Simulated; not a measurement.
# AlHCl (quartet): PBE, r2SCAN, PBE0, B3LYP, wB97M-V, B2PLYP over vertical spin and charge gaps, cc-pVDZ, part 2 of 3

Gaussian basis; cc-pVDZ, all electrons in the functionals, frozen cores in the correlation of double hybrids and RPA.

## (14) PBE0, charge 0, sextet

Contents of in.yaml:

```yaml
crystal:
  periodic: [false, false, false]
  atoms:
    - {symbol: Al, position_ang: [0.000000, -0.050236, 1.239922]}
    - {symbol: Cl, position_ang: [0.000000, -0.006816, -0.956330]}
    - {symbol: H, position_ang: [0.000000, 1.584516, 0.446218]}
basis:
  gaussian: {orbitals: cc-pVDZ}
magnetization: {spin_polarized: true, initial_magnetization: 5}
hamiltonian: {xc: {name: PBE0}}
output: {forces: true, orbitals: {seedname: orbitals}}
```

Launch:

```console
> dft run in.yaml --threads 1 --pin off --events-out ev --progress --plain --max-ram 4096MiB --backend cpu
```

The program printed:

```text
Functional definition: PBE0
  name "PBE0"
  cite "Adamo & Barone, J. Chem. Phys. 110, 6158 (1999) doi:10.1063/1.478522"
  cite "Perdew, Burke & Ernzerhof, Phys. Rev. Lett. 77, 3865 (1996) doi:10.1103/PhysRevLett.77.3865"
  parent pbe
  parameter a = 0.25
  parameter kappa = 0.804
  parameter beta = 0.06672455060314922
  exchange = (1 - a)*pbe_x(kappa = kappa, mu = beta*pi^2/3) + a*exact_x
  correlation = pbe_c(beta = beta)
419 factors; integrals over basis functions are off by at most 1.1e-3 eV
mean field evaluation 1: about -19114.2138 eV, gradient 1.7e1 eV
mean field evaluation 2: about -19115.3825 eV, gradient 1.7e1 eV
mean field evaluation 4: about -19117.4310 eV, gradient 6.2e-1 eV
mean field evaluation 8: about -19117.5237 eV, gradient 9.3e-2 eV
mean field evaluation 16: about -19117.5242 eV, gradient 6.7e-4 eV
mean field evaluation 32: about -19117.5242 eV, gradient 3.9e-6 eV
mean field -19117.52415828 eV, -702.5560544936 hartree, gradient 3.9e-6 eV, S^2 8.753929; 1 other end points of the search recorded, 0 dependent functions left out
the calculation of the forces begins
reference -19117.52418322 eV, -702.5560554100 hartree; 18, 13 occupied and 23, 28 virtual orbitals, 419 factors
Total energy: -19117.52418322 eV, -702.5560554100 hartree
Atom 0 at     0.000000    -0.050236     1.239922 Å, force     0.000000    -1.764064     4.732802 eV/Å
Atom 1 at     0.000000    -0.006816    -0.956330 Å, force    -0.000000     0.101106    -3.892970 eV/Å
Atom 2 at     0.000000     1.584516     0.446218 Å, force     0.000000     1.662958    -0.839832 eV/Å
Dipole moment:    -0.000000     0.255759    -0.967114 e Å
```

Wall time 1.9 s (1 thread of AMD EPYC 7R13, shared host).

From the report: ⟨S²⟩ of the determinant 8.754 (pure sextet: 8.75).

From charge 0, quartet: +7.232 eV.

The fields below are evaluated on a grid from the run's orbitals.

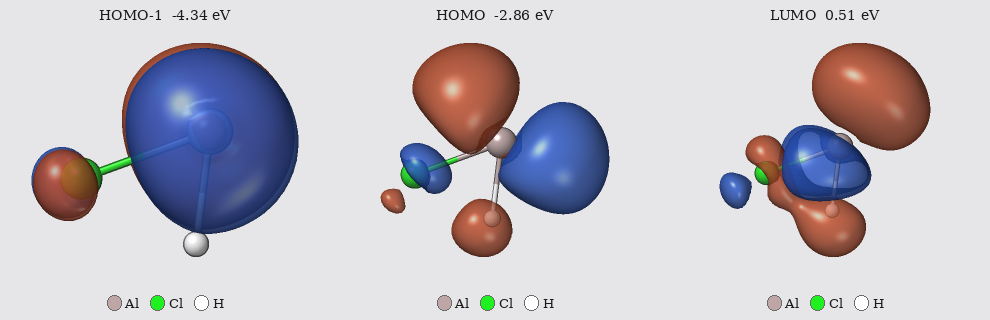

Frontier orbitals at PBE0/cc-pVDZ (alpha spin); each surface holds 70 % of the orbital's density, blue and red mark the sign.

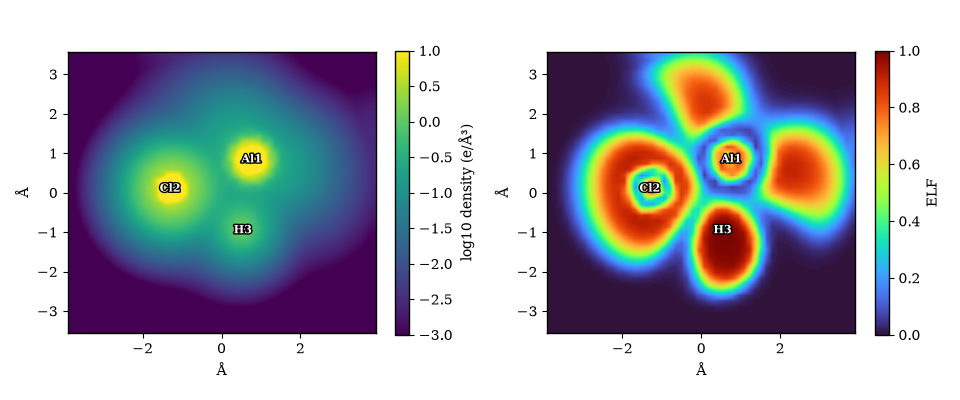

Density (left) and ELF (right) in a plane through or near 3 of the atoms.

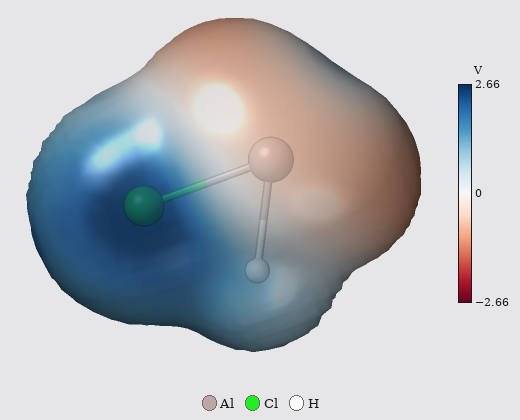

Electrostatic potential on the surface of density 0.002 e/bohr³; red is low, blue high. It runs from -1.16 V near Al1 to 2.66 V near Cl2.

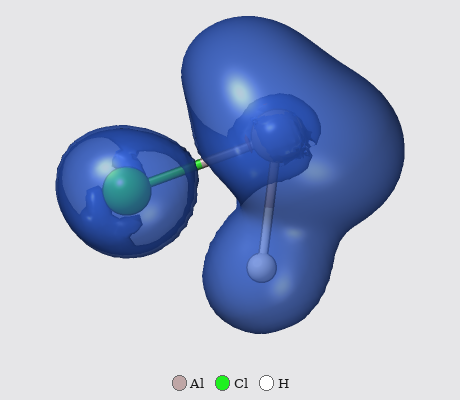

Spin density at ±0.06 e/Å³ (alpha excess blue, beta excess red).

## (15) PBE0, charge 1, triplet

Edit in.yaml of step 14 so:

```diff
@@ -8,3 +8,4 @@
   gaussian: {orbitals: cc-pVDZ}
-magnetization: {spin_polarized: true, initial_magnetization: 5}
+total_charge: 1
+magnetization: {spin_polarized: true, initial_magnetization: 2}
 hamiltonian: {xc: {name: PBE0}}
```

Launched as before.

The program printed:

```text
Functional definition: PBE0
  name "PBE0"
  cite "Adamo & Barone, J. Chem. Phys. 110, 6158 (1999) doi:10.1063/1.478522"
  cite "Perdew, Burke & Ernzerhof, Phys. Rev. Lett. 77, 3865 (1996) doi:10.1103/PhysRevLett.77.3865"
  parent pbe
  parameter a = 0.25
  parameter kappa = 0.804
  parameter beta = 0.06672455060314922
  exchange = (1 - a)*pbe_x(kappa = kappa, mu = beta*pi^2/3) + a*exact_x
  correlation = pbe_c(beta = beta)
418 factors; integrals over basis functions are off by at most 1.1e-3 eV
mean field evaluation 1: about -19113.6993 eV, gradient 2.5e1 eV
mean field evaluation 2: about -19088.2089 eV, gradient 6.0e1 eV
mean field evaluation 4: about -19118.2976 eV, gradient 2.3e0 eV
mean field evaluation 8: about -19118.3858 eV, gradient 1.2e-1 eV
mean field evaluation 16: about -19118.3861 eV, gradient 1.7e-4 eV
mean field -19118.38606139 eV, -702.5877288487 hartree, gradient 2.1e-5 eV, S^2 2.006540; 0 other end points of the search recorded, 0 dependent functions left out
the calculation of the forces begins
reference -19118.38608617 eV, -702.5877297592 hartree; 16, 14 occupied and 25, 27 virtual orbitals, 418 factors
Total energy: -19118.38608617 eV, -702.5877297592 hartree
Atom 0 at     0.000000    -0.050236     1.239922 Å, force     0.000000     0.147170    -0.611453 eV/Å
Atom 1 at     0.000000    -0.006816    -0.956330 Å, force    -0.000000    -0.161509     0.412382 eV/Å
Atom 2 at     0.000000     1.584516     0.446218 Å, force     0.000000     0.014338     0.199071 eV/Å
Dipole moment:    -0.000000     0.008028     1.074058 e Å
```

It took 1.3 s on 1 thread of AMD EPYC 7R13, shared host.

From the report: ⟨S²⟩ of the determinant 2.007 (pure triplet: 2.00).

From charge 0, quartet: +6.370 eV.

## (16) PBE0, charge 1, quintet

Edit in.yaml of step 15 so:

```diff
@@ -9,4 +9,4 @@
 total_charge: 1
-magnetization: {spin_polarized: true, initial_magnetization: 2}
+magnetization: {spin_polarized: true, initial_magnetization: 4}
 hamiltonian: {xc: {name: PBE0}}
-output: {forces: true, orbitals: {seedname: orbitals}}
+output: {orbitals: {seedname: orbitals}}
```

The command is unchanged.

The program printed, shortened:

```text
Functional definition: PBE0
  name "PBE0"
  cite "Adamo & Barone, J. Chem. Phys. 110, 6158 (1999) doi:10.1063/1.478522"
  cite "Perdew, Burke & Ernzerhof, Phys. Rev. Lett. 77, 3865 (1996) doi:10.1103/PhysRevLett.77.3865"
  parent pbe
[...]
419 factors; integrals over basis functions are off by at most 1.1e-3 eV
[...]
mean field -19112.69377514 eV, -702.3785411874 hartree, gradient 1.3e-5 eV, S^2 6.004257; 1 other end points of the search recorded, 0 dependent functions left out
reference -19112.69380147 eV, -702.3785421549 hartree; 17, 13 occupied and 24, 28 virtual orbitals, 419 factors
Total energy: -19112.69380147 eV, -702.3785421549 hartree
```

Run time: 1.4 s. Hardware: 1 thread of AMD EPYC 7R13, shared host.

From the report: ⟨S²⟩ of the determinant 6.004 (pure quintet: 6.00).

From charge 0, quartet: +12.062 eV.

## (17) B3LYP, charge 0, quartet

Edit in.yaml of step 16 so:

```diff
@@ -8,5 +8,3 @@
   gaussian: {orbitals: cc-pVDZ}
-total_charge: 1
-magnetization: {spin_polarized: true, initial_magnetization: 4}
-hamiltonian: {xc: {name: PBE0}}
-output: {orbitals: {seedname: orbitals}}
+magnetization: {spin_polarized: true, initial_magnetization: 3}
+hamiltonian: {xc: {name: B3LYP}}
```

Launched as before.

The program printed, shortened:

```text
Functional definition: B3LYP
  name "B3LYP"
  cite "Stephens, Devlin, Chabalowski & Frisch, J. Phys. Chem. 98, 11623 (1994) doi:10.1021/j100096a001"
  cite "Becke, Phys. Rev. A 38, 3098 (1988) doi:10.1103/PhysRevA.38.3098"
  cite "Lee, Yang & Parr, Phys. Rev. B 37, 785 (1988) doi:10.1103/PhysRevB.37.785"
  cite "Vosko, Wilk & Nusair, Can. J. Phys. 58, 1200 (1980) doi:10.1139/p80-159"
[...]
419 factors; integrals over basis functions are off by at most 1.1e-3 eV
[...]
mean field -19132.78705782 eV, -703.1169557059 hartree, gradient 4.0e-5 eV, S^2 3.753916; 1 other end points of the search recorded, 0 dependent functions left out
reference -19132.78724462 eV, -703.1169625707 hartree; 17, 14 occupied and 24, 27 virtual orbitals, 419 factors
Total energy: -19132.78724462 eV, -703.1169625707 hartree
```

Wall time 1 s (1 thread of AMD EPYC 7R13, shared host).

From the report: ⟨S²⟩ of the determinant 3.754 (pure quartet: 3.75).

## (18) B3LYP, charge 0, doublet

Edit in.yaml of step 17 so:

```diff
@@ -8,3 +8,3 @@
   gaussian: {orbitals: cc-pVDZ}
-magnetization: {spin_polarized: true, initial_magnetization: 3}
+magnetization: {spin_polarized: true, initial_magnetization: 1}
 hamiltonian: {xc: {name: B3LYP}}
```

Same command.

The program printed, shortened:

```text
Functional definition: B3LYP
  name "B3LYP"
  cite "Stephens, Devlin, Chabalowski & Frisch, J. Phys. Chem. 98, 11623 (1994) doi:10.1021/j100096a001"
  cite "Becke, Phys. Rev. A 38, 3098 (1988) doi:10.1103/PhysRevA.38.3098"
  cite "Lee, Yang & Parr, Phys. Rev. B 37, 785 (1988) doi:10.1103/PhysRevB.37.785"
  cite "Vosko, Wilk & Nusair, Can. J. Phys. 58, 1200 (1980) doi:10.1139/p80-159"
[...]
419 factors; integrals over basis functions are off by at most 1.1e-3 eV
[...]
mean field -19136.04225369 eV, -703.2365819477 hartree, gradient 1.8e-5 eV, S^2 0.766090; 0 other end points of the search recorded, 0 dependent functions left out
reference -19136.04243637 eV, -703.2365886613 hartree; 16, 15 occupied and 25, 26 virtual orbitals, 419 factors
Total energy: -19136.04243637 eV, -703.2365886613 hartree
```

Wall time 1.1 s (1 thread of AMD EPYC 7R13, shared host).

From the report: ⟨S²⟩ of the determinant 0.766 (pure doublet: 0.75).

From charge 0, quartet: -3.255 eV.

## (19) B3LYP, charge 0, sextet

Edit in.yaml of step 18 so:

```diff
@@ -8,3 +8,3 @@
   gaussian: {orbitals: cc-pVDZ}
-magnetization: {spin_polarized: true, initial_magnetization: 1}
+magnetization: {spin_polarized: true, initial_magnetization: 5}
 hamiltonian: {xc: {name: B3LYP}}
```

The command is unchanged.

The program printed, shortened:

```text
Functional definition: B3LYP
  name "B3LYP"
  cite "Stephens, Devlin, Chabalowski & Frisch, J. Phys. Chem. 98, 11623 (1994) doi:10.1021/j100096a001"
  cite "Becke, Phys. Rev. A 38, 3098 (1988) doi:10.1103/PhysRevA.38.3098"
  cite "Lee, Yang & Parr, Phys. Rev. B 37, 785 (1988) doi:10.1103/PhysRevB.37.785"
  cite "Vosko, Wilk & Nusair, Can. J. Phys. 58, 1200 (1980) doi:10.1139/p80-159"
[...]
419 factors; integrals over basis functions are off by at most 1.1e-3 eV
[...]
mean field -19125.33200551 eV, -702.8429875869 hartree, gradient 1.2e-5 eV, S^2 8.753545; 1 other end points of the search recorded, 0 dependent functions left out
reference -19125.33218956 eV, -702.8429943504 hartree; 18, 13 occupied and 23, 28 virtual orbitals, 419 factors
Total energy: -19125.33218956 eV, -702.8429943504 hartree
```

It took 1.4 s on 1 thread of AMD EPYC 7R13, shared host.

From the report: ⟨S²⟩ of the determinant 8.754 (pure sextet: 8.75).

From charge 0, quartet: +7.455 eV.

## (20) B3LYP, charge 1, triplet

Edit in.yaml of step 19 so:

```diff
@@ -8,3 +8,4 @@
   gaussian: {orbitals: cc-pVDZ}
-magnetization: {spin_polarized: true, initial_magnetization: 5}
+total_charge: 1
+magnetization: {spin_polarized: true, initial_magnetization: 2}
 hamiltonian: {xc: {name: B3LYP}}
```

Same command.

The program printed, shortened:

```text
Functional definition: B3LYP
  name "B3LYP"
  cite "Stephens, Devlin, Chabalowski & Frisch, J. Phys. Chem. 98, 11623 (1994) doi:10.1021/j100096a001"
  cite "Becke, Phys. Rev. A 38, 3098 (1988) doi:10.1103/PhysRevA.38.3098"
  cite "Lee, Yang & Parr, Phys. Rev. B 37, 785 (1988) doi:10.1103/PhysRevB.37.785"
  cite "Vosko, Wilk & Nusair, Can. J. Phys. 58, 1200 (1980) doi:10.1139/p80-159"
[...]
418 factors; integrals over basis functions are off by at most 1.1e-3 eV
[...]
mean field -19126.57622167 eV, -702.8887116875 hartree, gradient 1.6e-5 eV, S^2 2.005884; 0 other end points of the search recorded, 0 dependent functions left out
reference -19126.57641712 eV, -702.8887188698 hartree; 16, 14 occupied and 25, 27 virtual orbitals, 418 factors
Total energy: -19126.57641712 eV, -702.8887188698 hartree
```

It took 1.1 s on 1 thread of AMD EPYC 7R13, shared host.

From the report: ⟨S²⟩ of the determinant 2.006 (pure triplet: 2.00).

From charge 0, quartet: +6.211 eV.

## (21) B3LYP, charge 1, quintet

Edit in.yaml of step 20 so:

```diff
@@ -9,3 +9,3 @@
 total_charge: 1
-magnetization: {spin_polarized: true, initial_magnetization: 2}
+magnetization: {spin_polarized: true, initial_magnetization: 4}
 hamiltonian: {xc: {name: B3LYP}}
```

Launched as before.

The program printed, shortened:

```text
Functional definition: B3LYP
  name "B3LYP"
  cite "Stephens, Devlin, Chabalowski & Frisch, J. Phys. Chem. 98, 11623 (1994) doi:10.1021/j100096a001"
  cite "Becke, Phys. Rev. A 38, 3098 (1988) doi:10.1103/PhysRevA.38.3098"
  cite "Lee, Yang & Parr, Phys. Rev. B 37, 785 (1988) doi:10.1103/PhysRevB.37.785"
  cite "Vosko, Wilk & Nusair, Can. J. Phys. 58, 1200 (1980) doi:10.1139/p80-159"
[...]
419 factors; integrals over basis functions are off by at most 1.1e-3 eV
[...]
mean field -19120.65744918 eV, -702.6712008102 hartree, gradient 1.6e-5 eV, S^2 6.003868; 2 other end points of the search recorded, 0 dependent functions left out
reference -19120.65764043 eV, -702.6712078385 hartree; 17, 13 occupied and 24, 28 virtual orbitals, 419 factors
Total energy: -19120.65764043 eV, -702.6712078385 hartree
```

It took 1.5 s on 1 thread of AMD EPYC 7R13, shared host.

From the report: ⟨S²⟩ of the determinant 6.004 (pure quintet: 6.00).

From charge 0, quartet: +12.130 eV.

## (22) wB97M-V, charge 0, quartet

Edit in.yaml of step 21 so:

```diff
@@ -8,4 +8,4 @@
   gaussian: {orbitals: cc-pVDZ}
-total_charge: 1
-magnetization: {spin_polarized: true, initial_magnetization: 4}
-hamiltonian: {xc: {name: B3LYP}}
+magnetization: {spin_polarized: true, initial_magnetization: 3}
+hamiltonian: {xc: {name: wB97M-V}}
+output: {forces: true, orbitals: {seedname: orbitals}}
```

Same command.

The program printed:

```text
Functional definition: wB97M-V
  name "wB97M-V"
  cite "Mardirossian & Head-Gordon, J. Chem. Phys. 144, 214110 (2016) doi:10.1063/1.4952647"
  cite "Becke, J. Chem. Phys. 107, 8554 (1997) doi:10.1063/1.475007"
  cite "Vydrov & Van Voorhis, J. Chem. Phys. 133, 244103 (2010) doi:10.1063/1.3521275"
  # Of w^i u^j: cxij and so on, Table III.
  parameter omega = 0.3/bohr
  parameter cx = 0.15
  parameter cx01 = 1.007
  parameter cx10 = 0.259
  parameter css00 = 0.443
  parameter css04 = -1.437
  parameter css10 = -4.535
  parameter css20 = -3.390
  parameter css43 = 4.278
  parameter cos00 = 1.000
  parameter cos10 = 1.358
  parameter cos20 = 2.924
  parameter cos21 = -8.812
  parameter cos60 = -1.390
  parameter cos61 = 9.142
  parameter b = 6.0
  parameter c = 0.01
  gx(w, u) = 1 - cx + cx01*u + cx10*w
  gss(w, u) = css00 + css04*u^4 + css10*w + css20*w^2 + css43*w^4*u^3
  gos(w, u) = cos00 + cos10*w + (cos20 + cos21*u)*w^2 + (cos60 + cos61*u)*w^6
  exchange = spin_sum(e_x_unif_sr(omega)*gx(b97_w, b97_u_x)) + cx*exact_x_sr(omega) + exact_x_lr(omega)
  correlation = spin_sum(e_c_pw_mod_same_spin*gss(b97_w, b97_u_same))
      + integral(e_c_pw_mod_opposite_spin*gos(b97_w_opposite, b97_u_opposite)) + vv10(b, c)
419 factors; integrals over basis functions are off by at most 1.1e-3 eV
127 factors; integrals over basis functions are off by at most 1.4e-5 eV
mean field evaluation 1: about -19129.8240 eV, gradient 4.7e0 eV
mean field evaluation 2: about -19130.2107 eV, gradient 1.8e0 eV
mean field evaluation 4: about -19130.3086 eV, gradient 3.6e-1 eV
mean field evaluation 8: about -19130.3498 eV, gradient 6.4e-2 eV
mean field evaluation 16: about -19130.3500 eV, gradient 8.2e-5 eV
mean field -19130.35000465 eV, -703.0273956538 hartree, gradient 3.8e-5 eV, S^2 3.753446; 1 other end points of the search recorded, 0 dependent functions left out
the calculation of the forces begins
reference -19130.35003692 eV, -703.0273968397 hartree; 17, 14 occupied and 24, 27 virtual orbitals, 419 factors
Total energy: -19130.35003692 eV, -703.0273968397 hartree
Atom 0 at     0.000000    -0.050236     1.239922 Å, force     0.000000    -0.096383     0.581360 eV/Å
Atom 1 at     0.000000    -0.006816    -0.956330 Å, force     0.000000    -0.043253    -0.587269 eV/Å
Atom 2 at     0.000000     1.584516     0.446218 Å, force    -0.000000     0.139636     0.005909 eV/Å
Dipole moment:    -0.000000     0.012152     0.196843 e Å
```

Run time: 4.8 s. Hardware: 1 thread of AMD EPYC 7R13, shared host.

From the report: ⟨S²⟩ of the determinant 3.753 (pure quartet: 3.75).

## (23) wB97M-V, charge 0, doublet

Edit in.yaml of step 22 so:

```diff
@@ -8,3 +8,3 @@
   gaussian: {orbitals: cc-pVDZ}
-magnetization: {spin_polarized: true, initial_magnetization: 3}
+magnetization: {spin_polarized: true, initial_magnetization: 1}
 hamiltonian: {xc: {name: wB97M-V}}
```

The command is unchanged.

The program printed:

```text
Functional definition: wB97M-V
  name "wB97M-V"
  cite "Mardirossian & Head-Gordon, J. Chem. Phys. 144, 214110 (2016) doi:10.1063/1.4952647"
  cite "Becke, J. Chem. Phys. 107, 8554 (1997) doi:10.1063/1.475007"
  cite "Vydrov & Van Voorhis, J. Chem. Phys. 133, 244103 (2010) doi:10.1063/1.3521275"
  # Of w^i u^j: cxij and so on, Table III.
  parameter omega = 0.3/bohr
  parameter cx = 0.15
  parameter cx01 = 1.007
  parameter cx10 = 0.259
  parameter css00 = 0.443
  parameter css04 = -1.437
  parameter css10 = -4.535
  parameter css20 = -3.390
  parameter css43 = 4.278
  parameter cos00 = 1.000
  parameter cos10 = 1.358
  parameter cos20 = 2.924
  parameter cos21 = -8.812
  parameter cos60 = -1.390
  parameter cos61 = 9.142
  parameter b = 6.0
  parameter c = 0.01
  gx(w, u) = 1 - cx + cx01*u + cx10*w
  gss(w, u) = css00 + css04*u^4 + css10*w + css20*w^2 + css43*w^4*u^3
  gos(w, u) = cos00 + cos10*w + (cos20 + cos21*u)*w^2 + (cos60 + cos61*u)*w^6
  exchange = spin_sum(e_x_unif_sr(omega)*gx(b97_w, b97_u_x)) + cx*exact_x_sr(omega) + exact_x_lr(omega)
  correlation = spin_sum(e_c_pw_mod_same_spin*gss(b97_w, b97_u_same))
      + integral(e_c_pw_mod_opposite_spin*gos(b97_w_opposite, b97_u_opposite)) + vv10(b, c)
419 factors; integrals over basis functions are off by at most 1.1e-3 eV
127 factors; integrals over basis functions are off by at most 1.4e-5 eV
mean field evaluation 1: about -19132.8040 eV, gradient 1.1e1 eV
mean field evaluation 2: about -19133.3355 eV, gradient 9.0e0 eV
mean field evaluation 4: about -19133.8111 eV, gradient 3.3e-1 eV
mean field evaluation 8: about -19133.8433 eV, gradient 5.2e-2 eV
mean field evaluation 16: about -19133.8435 eV, gradient 8.6e-4 eV
mean field -19133.84353011 eV, -703.1557803465 hartree, gradient 5.1e-5 eV, S^2 0.761431; 0 other end points of the search recorded, 0 dependent functions left out
the calculation of the forces begins
reference -19133.84356354 eV, -703.1557815751 hartree; 16, 15 occupied and 25, 26 virtual orbitals, 419 factors
Total energy: -19133.84356354 eV, -703.1557815751 hartree
Atom 0 at     0.000000    -0.050236     1.239922 Å, force     0.000000     0.702251    -0.224786 eV/Å
Atom 1 at     0.000000    -0.006816    -0.956330 Å, force     0.000000    -0.884832    -0.899194 eV/Å
Atom 2 at     0.000000     1.584516     0.446218 Å, force    -0.000000     0.182581     1.123979 eV/Å
Dipole moment:    -0.000000    -0.084336     0.412630 e Å
```

It took 4.8 s on 1 thread of AMD EPYC 7R13, shared host.

From the report: ⟨S²⟩ of the determinant 0.761 (pure doublet: 0.75).

From charge 0, quartet: -3.494 eV.

## (24) wB97M-V, charge 0, sextet

Edit in.yaml of step 23 so:

```diff
@@ -8,3 +8,3 @@
   gaussian: {orbitals: cc-pVDZ}
-magnetization: {spin_polarized: true, initial_magnetization: 1}
+magnetization: {spin_polarized: true, initial_magnetization: 5}
 hamiltonian: {xc: {name: wB97M-V}}
```

Launched as before.

The program printed:

```text
Functional definition: wB97M-V
  name "wB97M-V"
  cite "Mardirossian & Head-Gordon, J. Chem. Phys. 144, 214110 (2016) doi:10.1063/1.4952647"
  cite "Becke, J. Chem. Phys. 107, 8554 (1997) doi:10.1063/1.475007"
  cite "Vydrov & Van Voorhis, J. Chem. Phys. 133, 244103 (2010) doi:10.1063/1.3521275"
  # Of w^i u^j: cxij and so on, Table III.
  parameter omega = 0.3/bohr
  parameter cx = 0.15
  parameter cx01 = 1.007
  parameter cx10 = 0.259
  parameter css00 = 0.443
  parameter css04 = -1.437
  parameter css10 = -4.535
  parameter css20 = -3.390
  parameter css43 = 4.278
  parameter cos00 = 1.000
  parameter cos10 = 1.358
  parameter cos20 = 2.924
  parameter cos21 = -8.812
  parameter cos60 = -1.390
  parameter cos61 = 9.142
  parameter b = 6.0
  parameter c = 0.01
  gx(w, u) = 1 - cx + cx01*u + cx10*w
  gss(w, u) = css00 + css04*u^4 + css10*w + css20*w^2 + css43*w^4*u^3
  gos(w, u) = cos00 + cos10*w + (cos20 + cos21*u)*w^2 + (cos60 + cos61*u)*w^6
  exchange = spin_sum(e_x_unif_sr(omega)*gx(b97_w, b97_u_x)) + cx*exact_x_sr(omega) + exact_x_lr(omega)
  correlation = spin_sum(e_c_pw_mod_same_spin*gss(b97_w, b97_u_same))
      + integral(e_c_pw_mod_opposite_spin*gos(b97_w_opposite, b97_u_opposite)) + vv10(b, c)
419 factors; integrals over basis functions are off by at most 1.1e-3 eV
127 factors; integrals over basis functions are off by at most 1.4e-5 eV
mean field evaluation 1: about -19119.6104 eV, gradient 1.6e1 eV
mean field evaluation 2: about -19121.9282 eV, gradient 1.1e1 eV
mean field evaluation 4: about -19122.7364 eV, gradient 6.9e-1 eV
mean field evaluation 8: about -19122.8053 eV, gradient 1.4e-1 eV
mean field evaluation 16: about -19122.8071 eV, gradient 3.1e-3 eV
mean field evaluation 32: about -19122.6263 eV, gradient 2.4e0 eV
mean field -19122.80705075 eV, -702.7501972108 hartree, gradient 9.3e-6 eV, S^2 8.752416; 1 other end points of the search recorded, 0 dependent functions left out
the calculation of the forces begins
reference -19122.80708257 eV, -702.7501983802 hartree; 18, 13 occupied and 23, 28 virtual orbitals, 419 factors
Total energy: -19122.80708257 eV, -702.7501983802 hartree
Atom 0 at     0.000000    -0.050236     1.239922 Å, force     0.000000    -1.807161     4.757162 eV/Å
Atom 1 at     0.000000    -0.006816    -0.956330 Å, force    -0.000000     0.085791    -3.909998 eV/Å
Atom 2 at     0.000000     1.584516     0.446218 Å, force    -0.000000     1.721370    -0.847164 eV/Å
Dipole moment:    -0.000000     0.251835    -0.961880 e Å
```

Wall time 7 s (1 thread of AMD EPYC 7R13, shared host).

From the report: ⟨S²⟩ of the determinant 8.752 (pure sextet: 8.75).

From charge 0, quartet: +7.543 eV.

(Continued in part 3 of 3.)
